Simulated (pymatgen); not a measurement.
# MgTi₂P₂O₁₀ in two crystal structures

MgTi₂P₂O₁₀ is shown here in two structures: orthorhombic Fdd2 with a = 11.370 Å, b = 16.497 Å and c = 7.193 Å, and monoclinic P2₁/c with a = 7.433 Å, b = 7.470 Å, c = 7.448 Å and β = 119.7°; both cells were computed by DFT. Both are simulations from the crystal structure: X-rays of 0.8266 Å, from 1° to 18°, kinematic theory, B factors of 0.2 to 0.4 Å². Lines under 2 % of the strongest are left out.

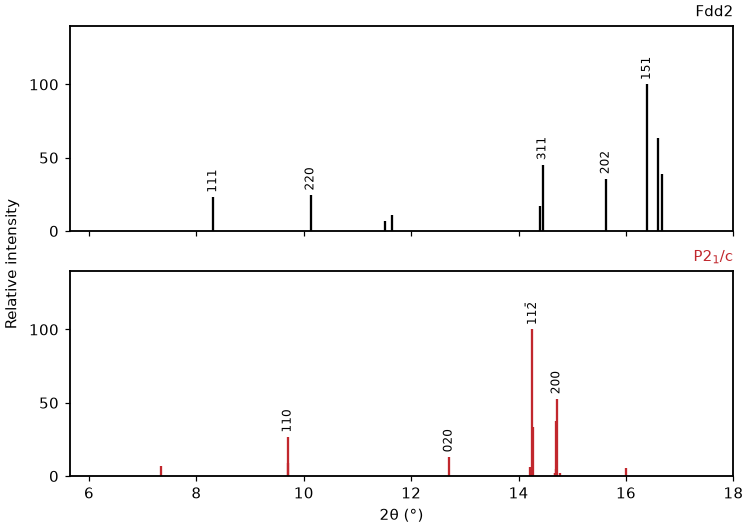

A line at 16.66° (39 %) points to Fdd2: P2₁/c has none within 0.6° of it. The Fdd2 form takes 11.2 Å³ an atom, the P2₁/c form 12.0 Å³. The simulation doesn't tell which of the two is stable.

Run times and hardware (pymatgen, X-ray powder pattern, MgTi2P2O10): 2 runs, 2.9 to 3 s each, on 1 thread of Arm Neoverse N1, shared host.
